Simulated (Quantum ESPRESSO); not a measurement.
# CaH₂O₂: crystal structure

Portlandite (CaH₂O₂) (space group P3̄m1, No. 164); a = 3.557 Å and c = 4.755 Å. Cell and atoms were relaxed with PBEsol in Quantum ESPRESSO.

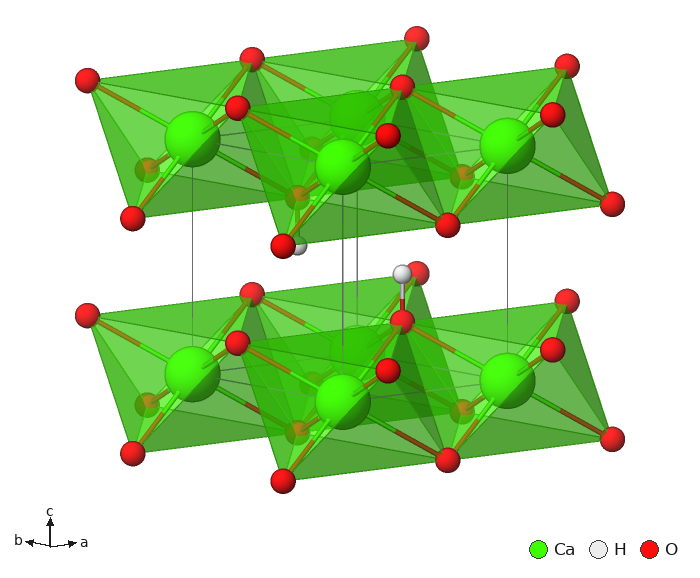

The Ca atoms sit inside the shaded polyhedra. The frame is the conventional cell. Atoms beyond the cell are drawn where they complete the neighbours of those inside.

Around each Ca lie six O, at the corners of a distorted octahedron, 2.35 Å away. Each H has one O neighbour, 0.97 Å away. The CaO₆ octahedra share edges with one another. Each O is bound to three Ca and one H. The bonds drawn link the atoms into layers; none run from one layer to the next.

With 1 formula unit in a cell of 52.1 Å³ the density is 2.36 g/cm³.

Measured cost: 50 s on 8 MPI ranks of Arm Neoverse V2, shared host (Quantum ESPRESSO's pw.x, cell relaxation, PBEsol, CaH2O2, 5 atoms, k-mesh 6×6×4, cutoff 1142.9 eV).

[This study's Quantum ESPRESSO runs used version 7.5.]
